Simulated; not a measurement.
# From density of states to photoemission: W₂C

W₂C, trigonal, space group P3̄m1 (No. 164), with a = 3.070 Å and c = 4.678 Å. Computed with r²SCAN (a plane-wave cutoff of 500 eV and 12 × 12 × 8 k-points); the density of states was taken on 24 × 24 × 14 k-points. Each shell's density of states is weighted with its atomic cross section and its angular factor (linearly polarised light, analyser at 30°) and broadened (Gaussian of 0.6 eV, Lorentzian of 0.2 eV growing by 0.05 eV per eV of depth).

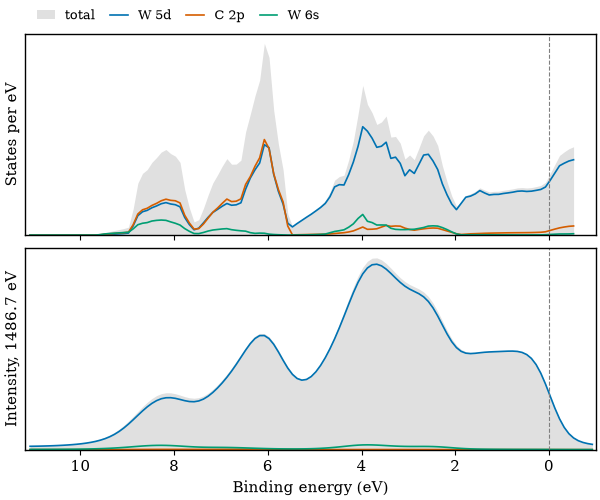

Of the filled states in the plot 66 % are W 5d, but they give 97 % of the intensity that these states yield at 1486.7 eV, since their cross section per electron is the larger one. In the plot the spectrum peaks at 3.7 eV (W 5d, 97 %), 6.2 eV (W 5d, 98 %) and 8.2 eV (W 5d, 91 %). Deeper filled states (mostly C 2s, near 14.5 eV) aren't shown.

Kohn–Sham levels stand in for ionisation energies here, which is an approximation. Spin–orbit coupling is left out; with W it would split and shift some states.

Measured cost: 20 s on 2 threads of Intel Xeon Platinum 8488C (Sapphire Rapids), shared host (SCF, bands and DOS, r2SCAN, W2C, 3 atoms, k-mesh 12×12×8, cutoff 500 eV, dense mesh 24×24×14).
